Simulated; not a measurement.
# TiCH₂+ (octet): one geometry, many settings

Aim: run TiCH₂+ (octet) at one geometry under a spread of methods and options, and see what each costs and gives.

Method: the settings change from run to run; program: unnamed code, Gaussian basis.

16 further runs of the same task are left out: 7 that didn't finish, 9 set aside as unsound or not needed.

## (1) The system

The geometry is a PBE0/def2-TZVP stationary point (not a proven minimum) of the parent state, kept for this charge and spin.

4 atoms, charge 1, spin multiplicity 8.

Atoms are counted from 1 here; the program's logs count them from 0.

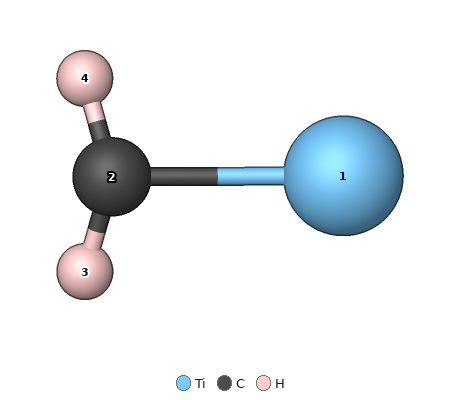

The geometry (titanium blue, carbon dark grey, hydrogen pink); atoms are numbered from 1 in the order of the file.

## (2) CASSCF(9,9)/STO-3G

The input, in.yaml:

```yaml
crystal:
  periodic: [false, false, false]
  atoms:
    - {symbol: Ti, position_ang: [-0.007353, 0.000000, 0.561384]}
    - {symbol: C, position_ang: [0.059633, 0.000000, -1.875278]}
    - {symbol: H, position_ang: [-0.180690, 1.019801, -2.157055]}
    - {symbol: H, position_ang: [-0.180690, -1.019801, -2.157055]}
basis:
  gaussian: {orbitals: STO-3G}
total_charge: 1
magnetization: {spin_polarized: false, initial_magnetization: 7}
correlation: {active_space: {window: {electrons: 9, orbitals: 9}}}
```

Started as:

```bash
$ dft run in.yaml --threads 1 --pin off --events-out ev --progress --plain --max-ram 2393MiB
```

Output:

```text
Functional definition: HF
  name "HF"
  cite "Fock, Z. Phys. 61, 126 (1930) doi:10.1007/BF01340294"
  parent pbe
  exchange = exact_x
  correlation = 0
331 factors; integrals over basis functions are off by at most 1.5e-4 eV
mean field evaluation 1: about -23872.1947 eV, gradient 1.3e1 eV
mean field evaluation 2: about -23872.2278 eV, gradient 1.3e1 eV
mean field evaluation 4: about -23873.3814 eV, gradient 7.3e0 eV
mean field evaluation 8: about -23874.1613 eV, gradient 6.6e-1 eV
mean field evaluation 16: about -23874.3154 eV, gradient 4.2e-2 eV
mean field evaluation 32: about -23874.2117 eV, gradient 2.8e-6 eV
mean field evaluation 64: about -23873.4115 eV, gradient 5.7e0 eV
mean field evaluation 96: about -23874.3002 eV, gradient 2.6e-1 eV
mean field evaluation 128: about -23874.0795 eV, gradient 8.7e-1 eV
mean field evaluation 160: about -23874.2121 eV, gradient 1.0e-2 eV
mean field evaluation 192: about -23873.1451 eV, gradient 2.1e0 eV
mean field evaluation 224: about -23874.3051 eV, gradient 5.7e-1 eV
mean field evaluation 256: about -23874.1280 eV, gradient 1.1e0 eV
mean field evaluation 288: about -23874.1975 eV, gradient 3.1e-3 eV
mean field -23874.31423179 eV, -877.3648654269 hartree, gradient 1.9e-6 eV, S^2 15.750000; 15 other end points of the search recorded, 0 dependent functions left out
reference -23874.31423179 eV, -877.3648654269 hartree; 18, 11 occupied and 7, 14 virtual orbitals, 331 factors
state -23874.83257817 eV, -877.3839143050 hartree
Total energy: -23874.83257817 eV, -877.3839143050 hartree
```

Run time: 3.5 s. Hardware: 1 thread of Arm Neoverse V2, shared host.

From the report: 81 determinants; active occupations 1.98, 1.01, 1.00, 1.00, 1.00, 1.00, 1.00, 0.99, 0.03.

## (3) FCI/STO-3G

Changes to in.yaml since step 2:

```diff
@@ -8,5 +8,6 @@
 basis:
-  gaussian: {orbitals: STO-3G}
+  gaussian: {orbitals: STO-3G, point_charges: [{charge: -1.00, position_ang: [5.013, 0.797, -0.656]}]}
 total_charge: 1
 magnetization: {spin_polarized: false, initial_magnetization: 7}
-correlation: {active_space: {window: {electrons: 9, orbitals: 9}}}
+hamiltonian: {pseudopotentials: {relativity: none}}
+correlation: {method: fci, electrons: outside_noble_gas}
```

The command is unchanged.

Output:

```text
Functional definition: HF
  name "HF"
  cite "Fock, Z. Phys. 61, 126 (1930) doi:10.1007/BF01340294"
  parent pbe
  exchange = exact_x
  correlation = 0
484 factors; integrals over basis functions are off by at most 2.4e-7 eV
mean field evaluation 1: about -23874.5642 eV, gradient 1.4e1 eV
mean field evaluation 2: about -23874.6014 eV, gradient 1.4e1 eV
mean field evaluation 4: about -23875.9025 eV, gradient 7.5e0 eV
mean field evaluation 8: about -23876.8189 eV, gradient 8.9e-1 eV
mean field evaluation 16: about -23876.9595 eV, gradient 4.6e-2 eV
mean field evaluation 32: about -23876.9977 eV, gradient 8.9e-1 eV
mean field evaluation 64: about -23876.5736 eV, gradient 2.1e0 eV
mean field evaluation 96: about -23876.4823 eV, gradient 1.2e0 eV
mean field evaluation 128: about -23876.6355 eV, gradient 7.9e-1 eV
mean field evaluation 160: about -23876.7433 eV, gradient 5.3e-1 eV
mean field evaluation 192: about -23876.8055 eV, gradient 1.1e-2 eV
mean field evaluation 224: about -23876.8055 eV, gradient 5.5e-6 eV
mean field -23877.05952394 eV, -877.4657530525 hartree, gradient 2.8e-6 eV, S^2 15.750000; 16 other end points of the search recorded, 0 dependent functions left out
mean field evaluation 256: about -23876.9669 eV, gradient 1.2e0 eV
mean field evaluation 288: about -23877.0371 eV, gradient 6.2e-1 eV
mean field evaluation 320: about -23876.2226 eV, gradient 1.6e0 eV
mean field evaluation 352: about -23877.0986 eV, gradient 1.8e-1 eV
determinant -23877.05952394 eV, -877.4657530525 hartree, with singles and doubles -23878.04895693 eV, -877.5021140443 hartree
determinant -23876.80552588 eV, -877.4564187961 hartree, with singles and doubles -23877.86079089 eV, -877.4951990697 hartree
determinant -23877.05952394 eV, -877.4657530525 hartree, with singles and doubles -23878.09348920 eV, -877.5037505751 hartree
determinant -23876.80552588 eV, -877.4564187961 hartree, with singles and doubles -23877.96979374 eV, -877.4992048506 hartree
10 core orbitals not correlated: weight in the atoms' cores, before any rotation towards them, 1.000 or more for the frozen orbitals, at most 0.000 for the correlated occupied ones
reference -23877.05952394 eV, -877.4657530525 hartree; 8, 1 occupied and 7, 14 virtual orbitals, 484 factors
state -23878.12747830 eV, -877.5049996513 hartree
Total energy: -23878.12747830 eV, -877.5049996513 hartree
```

Wall time 15 s (1 thread of Arm Neoverse V2, shared host).

From the report: 96,525 determinants.

## (4) MP2 on UHF/def2-SVP

The input, in.yaml:

```yaml
crystal:
  periodic: [false, false, false]
  atoms:
    - {symbol: Ti, position_ang: [-0.007353, 0.000000, 0.561384]}
    - {symbol: C, position_ang: [0.059633, 0.000000, -1.875278]}
    - {symbol: H, position_ang: [-0.180690, 1.019801, -2.157055]}
    - {symbol: H, position_ang: [-0.180690, -1.019801, -2.157055]}
basis:
  gaussian: {orbitals: def2-SVP, fitting: {mean_field: def2-universal-jkfit}}
total_charge: 1
magnetization: {spin_polarized: true, initial_magnetization: 7}
correlation: {method: mp2, electrons: outside_noble_gas}
scf: {lower_state_search: off}
```

Launched as before.

Output:

```text
Functional definition: HF
  name "HF"
  cite "Fock, Z. Phys. 61, 126 (1930) doi:10.1007/BF01340294"
  parent pbe
  exchange = exact_x
  correlation = 0
these checks for a lower state are left out or cut short: stability, starts, cluster_reference, orbital_swaps, neighbouring_geometries, increment
375 factors; integrals over basis functions are off by at most 2.4e-1 eV
mean field evaluation 1: about -24122.5332 eV, gradient 1.7e1 eV
mean field evaluation 2: about -24124.3743 eV, gradient 4.8e0 eV
mean field evaluation 4: about -24124.6154 eV, gradient 7.2e-1 eV
mean field evaluation 8: about -24124.6339 eV, gradient 1.8e-6 eV
mean field -24124.63393712 eV, -886.5639449250 hartree, gradient 1.8e-6 eV, S^2 15.755267; 0 other end points of the search recorded, 0 dependent functions left out
10 core orbitals not correlated: weight in the atoms' cores, before any rotation towards them, 0.998 or more for the frozen orbitals, at most 0.001 for the correlated occupied ones
reference -24124.63393712 eV, -886.5639449250 hartree; 8, 1 occupied and 37, 44 virtual orbitals, 375 factors
second order -2.71463683 eV of doubles, -0.00000000 eV of singles
Total energy: -24127.34857395 eV, -886.6637059883 hartree
Checks for a lower state left out: stability, starts, cluster_reference, orbital_swaps, neighbouring_geometries, increment
```

It took 0.3 s on 1 thread of Arm Neoverse V2, shared host.

From the report: ⟨S²⟩ of the determinant 15.755 (pure octet: 15.75).

## (5) CCSD(T) on ROHF/def2-SVPD

The input, in.yaml:

```yaml
crystal:
  periodic: [false, false, false]
  atoms:
    - {symbol: Ti, position_ang: [-0.007353, 0.000000, 0.561384]}
    - {symbol: C, position_ang: [0.059633, 0.000000, -1.875278]}
    - {symbol: H, position_ang: [-0.180690, 1.019801, -2.157055]}
    - {symbol: H, position_ang: [-0.180690, -1.019801, -2.157055]}
basis:
  gaussian: {orbitals: def2-SVPD}
total_charge: 1
magnetization: {spin_polarized: false, initial_magnetization: 7}
correlation: {method: ccsd_t, electrons: outside_noble_gas}
accuracy: high
scf: {omitted_lower_state_checks: [cluster_reference]}
```

The command is unchanged.

Output:

```text
Functional definition: HF
  name "HF"
  cite "Fock, Z. Phys. 61, 126 (1930) doi:10.1007/BF01340294"
  parent pbe
  exchange = exact_x
  correlation = 0
these checks for a lower state are left out or cut short: cluster_reference
1452 factors; integrals over basis functions are off by at most 4.0e-9 eV
mean field evaluation 1: about -24122.2129 eV, gradient 2.1e1 eV
mean field evaluation 2: about -24122.2876 eV, gradient 2.1e1 eV
mean field evaluation 4: about -24123.2440 eV, gradient 1.6e1 eV
mean field evaluation 8: about -24124.7225 eV, gradient 1.1e0 eV
mean field evaluation 16: about -24124.7680 eV, gradient 3.9e-5 eV
mean field evaluation 32: about -24124.3256 eV, gradient 5.3e-1 eV
mean field evaluation 64: about -24124.7627 eV, gradient 8.2e-5 eV
mean field evaluation 96: about -24124.7680 eV, gradient 5.7e-7 eV
mean field evaluation 128: about -24124.7679 eV, gradient 7.0e-4 eV
mean field evaluation 160: about -24124.7678 eV, gradient 6.2e-2 eV
mean field evaluation 192: about -24124.4291 eV, gradient 9.1e-1 eV
mean field evaluation 224: about -24123.9265 eV, gradient 9.0e-1 eV
mean field evaluation 256: about -24124.6583 eV, gradient 2.2e0 eV
mean field evaluation 288: about -24124.1478 eV, gradient 1.6e0 eV
mean field evaluation 320: about -24124.4255 eV, gradient 2.7e0 eV
mean field evaluation 352: about -24124.7680 eV, gradient 1.1e-3 eV
mean field evaluation 384: about -24124.7680 eV, gradient 2.8e-6 eV
mean field -24124.76796012 eV, -886.5688701795 hartree, gradient 5.9e-8 eV, S^2 15.750000; 15 other end points of the search recorded, 0 dependent functions left out
10 core orbitals not correlated: weight in the atoms' cores, before any rotation towards them, 0.998 or more for the frozen orbitals, at most 0.001 for the correlated occupied ones
reference -24124.76796012 eV, -886.5688701795 hartree; 8, 1 occupied and 52, 59 virtual orbitals, 1452 factors
second order -2.91552749 eV of doubles, -0.03483641 eV of singles
cycle   1  -3.46150723 eV  change   -5.1e-1 eV  update   6.8e-2
cycle   2  -3.68512366 eV  change   -2.2e-1 eV  update   3.6e-2
cycle   3  -3.71261140 eV  change   -2.7e-2 eV  update   2.1e-2
cycle   4  -3.71155418 eV  change    1.1e-3 eV  update   1.3e-2
cycle   5  -3.71821734 eV  change   -6.7e-3 eV  update   6.7e-3
cycle   6  -3.71910018 eV  change   -8.8e-4 eV  update   2.6e-3
cycle   7  -3.71891092 eV  change    1.9e-4 eV  update   1.5e-3
cycle   8  -3.71997648 eV  change   -1.1e-3 eV  update   9.8e-4
cycle   9  -3.71986744 eV  change    1.1e-4 eV  update   6.2e-4
cycle  10  -3.72024146 eV  change   -3.7e-4 eV  update   3.7e-4
cycle  11  -3.72034400 eV  change   -1.0e-4 eV  update   2.3e-4
cycle  12  -3.72040453 eV  change   -6.1e-5 eV  update   1.6e-4
cycle  13  -3.72029960 eV  change    1.0e-4 eV  update   1.1e-4
cycle  14  -3.72025533 eV  change    4.4e-5 eV  update   7.3e-5
cycle  15  -3.72027353 eV  change   -1.8e-5 eV  update   6.0e-5
cycle  16  -3.72029268 eV  change   -1.9e-5 eV  update   4.6e-5
cycle  17  -3.72029059 eV  change    2.1e-6 eV  update   3.0e-5
cycle  18  -3.72027661 eV  change    1.4e-5 eV  update   2.0e-5
cycle  19  -3.72027372 eV  change    2.9e-6 eV  update   1.4e-5
cycle  20  -3.72027766 eV  change   -3.9e-6 eV  update   1.0e-5
cycle  21  -3.72027994 eV  change   -2.3e-6 eV  update   7.3e-6
cycle  22  -3.72027716 eV  change    2.8e-6 eV  update   4.7e-6
cycle  23  -3.72027556 eV  change    1.6e-6 eV  update   3.0e-6
cycle  24  -3.72027599 eV  change   -4.4e-7 eV  update   2.1e-6
cycle  25  -3.72027697 eV  change   -9.8e-7 eV  update   1.5e-6
cycle  26  -3.72027749 eV  change   -5.2e-7 eV  update   1.2e-6
cycle  27  -3.72027754 eV  change   -5.0e-8 eV  update   1.0e-6
cycle  28  -3.72027753 eV  change    1.6e-8 eV  update   8.5e-7
cycle  29  -3.72027728 eV  change    2.5e-7 eV  update   7.2e-7
cycle  30  -3.72027717 eV  change    1.1e-7 eV  update   5.9e-7
cycle  31  -3.72027720 eV  change   -3.3e-8 eV  update   4.2e-7
cycle  32  -3.72027733 eV  change   -1.3e-7 eV  update   3.0e-7
cycle  33  -3.72027737 eV  change   -4.4e-8 eV  update   2.0e-7
cycle  34  -3.72027734 eV  change    3.6e-8 eV  update   1.4e-7
cycle  35  -3.72027735 eV  change   -1.6e-8 eV  update   1.0e-7
cycle  36  -3.72027738 eV  change   -2.8e-8 eV  update   8.0e-8
cycle  37  -3.72027739 eV  change   -1.2e-8 eV  update   6.4e-8
cycle  38  -3.72027740 eV  change   -2.6e-9 eV  update   5.2e-8
cycle  39  -3.72027740 eV  change   -5.3e-9 eV  update   4.7e-8
cycle  40  -3.72027741 eV  change   -5.6e-9 eV  update   4.2e-8
cycle  41  -3.72027762 eV  change   -2.2e-7 eV  update   1.4e-7
cycle  42  -3.72027766 eV  change   -3.9e-8 eV  update   6.6e-8
cycle  43  -3.72027769 eV  change   -2.4e-8 eV  update   4.6e-8
cycle  44  -3.72027768 eV  change    8.8e-9 eV  update   3.3e-8
cycle  45  -3.72027767 eV  change    1.2e-8 eV  update   2.4e-8
cycle  46  -3.72027766 eV  change    5.1e-9 eV  update   1.7e-8
cycle  47  -3.72027766 eV  change  -6.0e-10 eV  update   1.3e-8
cycle  48  -3.72027766 eV  change   -2.7e-9 eV  update   1.1e-8
cycle  49  -3.72027767 eV  change   -2.2e-9 eV  update   8.7e-9
cycle  50  -3.72027767 eV  change  -2.9e-10 eV  update   5.8e-9
cycle  51  -3.72027767 eV  change  -1.5e-10 eV  update   4.3e-9
cycle  52  -3.72027767 eV  change  -1.5e-10 eV  update   3.3e-9
cycle  53  -3.72027767 eV  change   2.3e-10 eV  update   2.6e-9
cycle  54  -3.72027767 eV  change   3.0e-10 eV  update   1.9e-9
cycle  55  -3.72027767 eV  change   1.4e-10 eV  update   1.3e-9
cycle  56  -3.72027767 eV  change  -5.0e-11 eV  update  8.3e-10
perturbative correction -0.11041489 eV, -0.0040576724 hartree
Total energy: -24128.59865268 eV, -886.7096455344 hartree
Checks for a lower state left out: cluster_reference
```

Run time: 21 s. Hardware: 1 thread of Arm Neoverse V2, shared host; peak memory 0.4 GiB.

From the report: correlation -3.8307 eV; T1 0.043; largest double amplitude 0.05.

## (6) The runs in one table

```tsv
level	correlated	functions	energy (eV)	time
CASSCF(9,9)/STO-3G		25	-23874.8326	3.5 s
FCI/STO-3G (beside a point charge)	outside noble gas	25	-23878.1275	15 s
MP2 on UHF/def2-SVP	outside noble gas	55	-24127.3486	0.3 s
CCSD(T) on ROHF/def2-SVPD	outside noble gas	70	-24128.5987	21 s
```

## (7) What came out

| quantity | value |
| --- | --- |
| runs | 4 |
| quickest | MP2 on UHF/def2-SVP, 0.3 s |
| slowest | CCSD(T) on ROHF/def2-SVPD, 21 s |

**Reading.** Total energies in different bases, with other cores or another treatment of relativity can't be set against each other. CCSD(T) on ROHF/def2-SVPD took 68 times as long as MP2 on UHF/def2-SVP; the jobs differ in more than the method.
